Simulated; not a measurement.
# Monte Carlo simulation of the spins in FeBiO₃

FeBiO₃ in the trigonal space group R3̄m, with a = 5.569 Å and c = 6.893 Å. Classical Heisenberg spins (768 of them), simulated by Monte Carlo with exchange couplings computed with PBEsol with a Hubbard term (U − J = 4.5 eV on Fe, a chosen value on which the result depends).

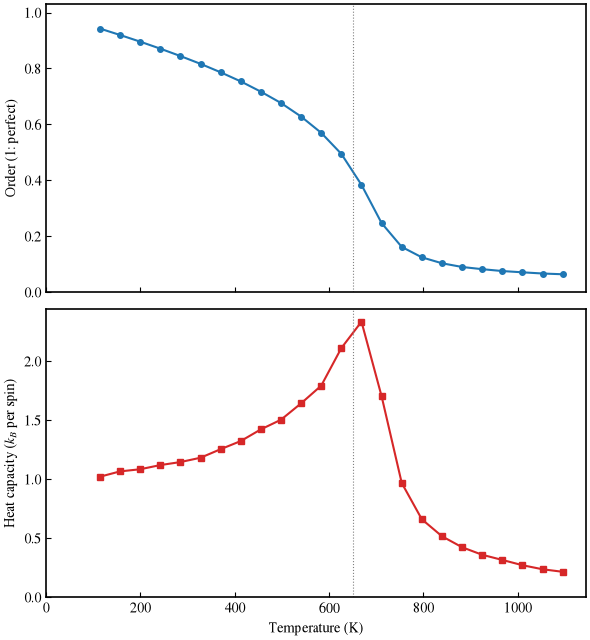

The heat capacity peaks near 650 K, where the antiferromagnetic order breaks down; the grid of temperatures makes this uncertain by some 43 K. Mean-field theory with the same couplings puts the transition at 924 K, about 40 % higher, because it leaves out the fluctuations of neighbouring spins. Couplings and temperature belong to the order that was computed; the real material may order differently. Above the peak a little order remains because the simulated piece of crystal is finite, and the scatter of the points is statistical. Towards low temperature the heat capacity tends to one k_B per spin, not to zero: the spins are classical vectors. A weak magnetic anisotropy is included.

Run time: 58 s on 8 threads of Arm Neoverse V2, shared host (SCF, exchange couplings and bands, from a saved state, PBEsol+U, spin-polarised, FeBiO3, 10 atoms, k-mesh 3×6×6, cutoff 420 eV). The earlier runs whose files it reads are not counted.
